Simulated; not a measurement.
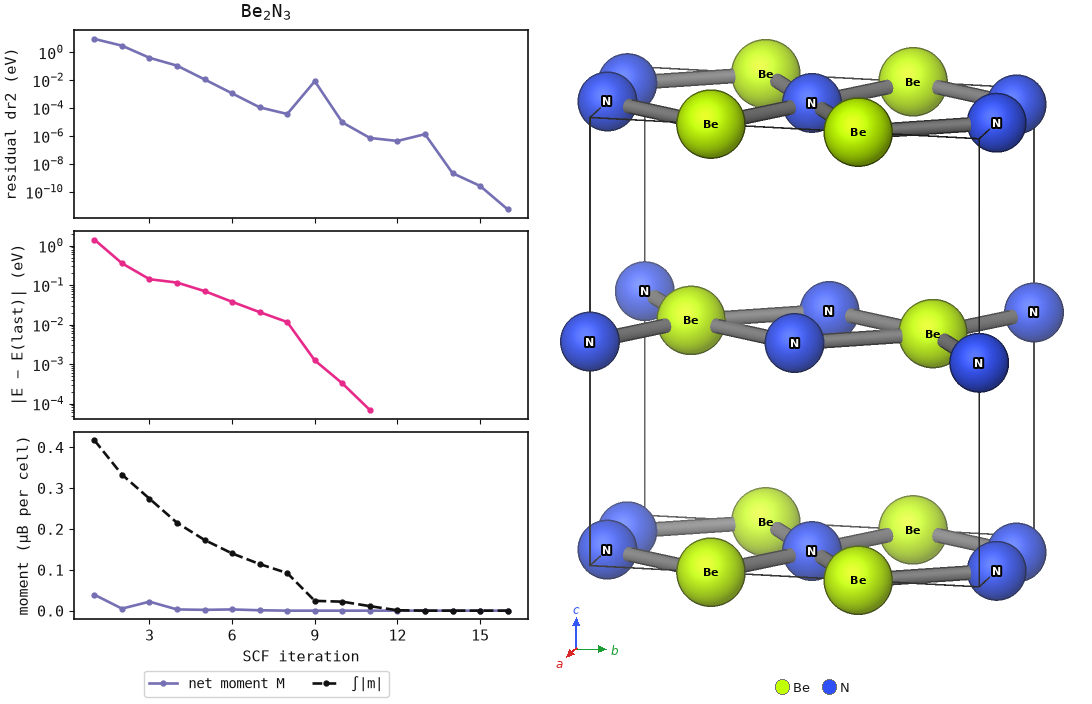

Beside the plot: the structure in its conventional cell.

The plot shows the SCF iterations of a calculation: density residual dr2, distance of the Harris–Foulkes energy from its last value, magnetic moments. Energy differences below 3 × 10⁻⁶ eV aren't drawn. dr2 is the charge part; the magnetisation has a residual of its own.

Program: an electronic-structure code.

```
crystal:
  lattice:
    - [-1.5614587085, 2.7030503243, 3.1024407295]
    - [1.5614587085, -2.7030503243, 3.1024407295]
    - [1.5614587085, 2.7030503243, -3.1024407295]
  atoms:
    - { symbol: Be, position: [0.3107617812, 0.0, 0.3107617812] }
    - { symbol: Be, position: [0.6892382188, 0.0, 0.6892382188] }
    - { symbol: "N", position: [0.0, 0.3184119157, 0.3184119157], spin: 1.0 }
    - { symbol: "N", position: [0.0, 0.6815880843, 0.6815880843], spin: 1.0 }
    - { symbol: "N", position: [0.5, 0.5, 0.0], spin: 1.0 }
basis:
  ecutwfc: 420
kpoints:
  mp_grid: { grid: [6, 6, 6] }
hamiltonian:
  xc: pbe
scf:
  occupations: { method: gaussian, width: 0.1 }
  lower_state_search: "off"
output:
  forces: true
  stress: true
  eigenvalues: true
  populations: true
magnetization:
  spin_polarized: true
```

Run as:
```bash
dft run input.yaml --threads 1 --pin off --max-ram 2560MiB --backend cpu --events-out ev --progress --plain --runs-dir out
```

> Was self-consistency reached?

It converged, after 16 iterations. The residual falls unevenly and jumps up by a factor of two or more twice on the way down, most sharply at step 9 (by a factor of about 200). The program keeps the magnetisation out of the quasi-Newton mixer until iteration 7 and then restarts the mixer with it. The program put off closing at iteration 14, as the moment had not settled.

> What is the residual at the start and at the end?

It starts near 9 and ends near 5 × 10⁻¹² eV.

> How do the moments develop?

The net moment goes from 0.04 to 0.00 μB per cell. ∫|m| ends at 0.0 μB, so the magnetism dies out.

Cost: the PBE single point behind this (5 atoms in its input) took 2.4 s (wall time) on one thread of AMD EPYC 9R45 (Zen 5), with a peak memory of 0.41 GiB. The host was shared, so the time is rough. The program was a development build.
